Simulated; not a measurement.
# Relaxation around Be on the Ga site in GaN

Be on the Ga site in GaN, a crystal with space group P6₃mc: charge state −1, in a supercell of 72 atoms. The atoms were relaxed with r²SCAN.

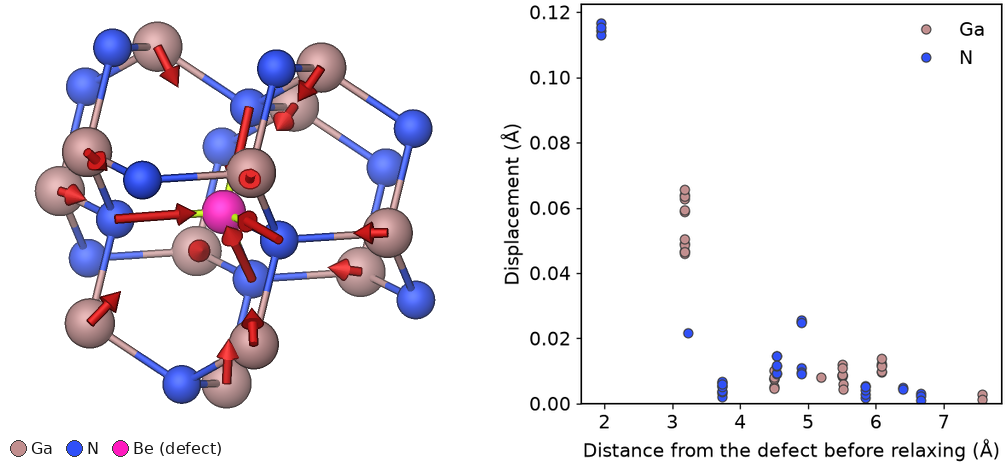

Left: the surroundings of the defect before relaxing, with arrows 13 times as long as the displacements. Right: how far each other atom moves.

The nearest neighbours of the Be atom are four N. Their distance from it shrinks from 1.95 to 1.83 Å on average. The largest displacement of another atom is 0.12 Å; beyond 4.8 Å, half the shortest distance between a defect and its periodic image, no atom moves by more than 0.03 Å.

Cost of the run (relaxation of atoms, r2SCAN, BeGa35N36, 72 atoms, charge -1, k-mesh 1×1×1, cutoff 500 eV): 3.8 min of wall time on 4 threads of Arm Neoverse V1, shared host.
